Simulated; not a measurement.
# GdCuSb₂: which moments are parallel?

GdCuSb₂ in the tetragonal space group P4/nmm. Collinear spins, PBE+U. Arrows show the moments; their direction in space is only a way to draw them. Other atoms are drawn small. Thin lines mark a cell that repeats in the calculation.

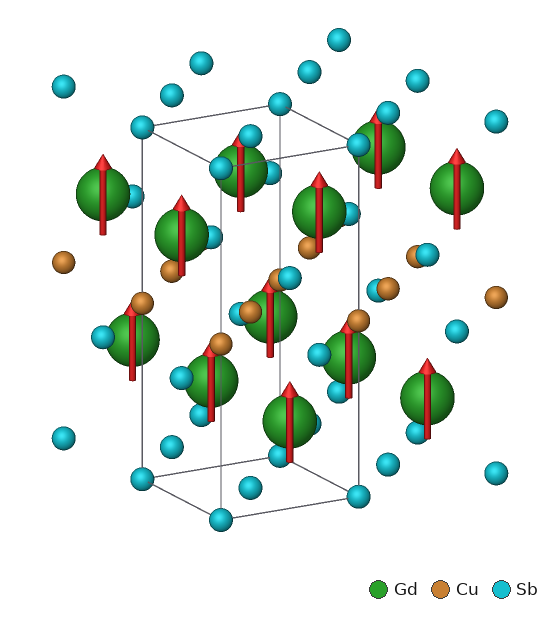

The Gd atoms carry 7.09 μB each, as the program attributes them to the atoms. All Gd moments point the same way: the order is ferromagnetic. Whether this order is the lowest in energy takes runs of other orders to tell.

Measured cost: 73 s on 4 threads of Arm Neoverse V2, shared host (SCF, PBE+U, spin-polarised, GdCuSb2, 8 atoms, k-mesh 10×10×6, cutoff 420 eV).
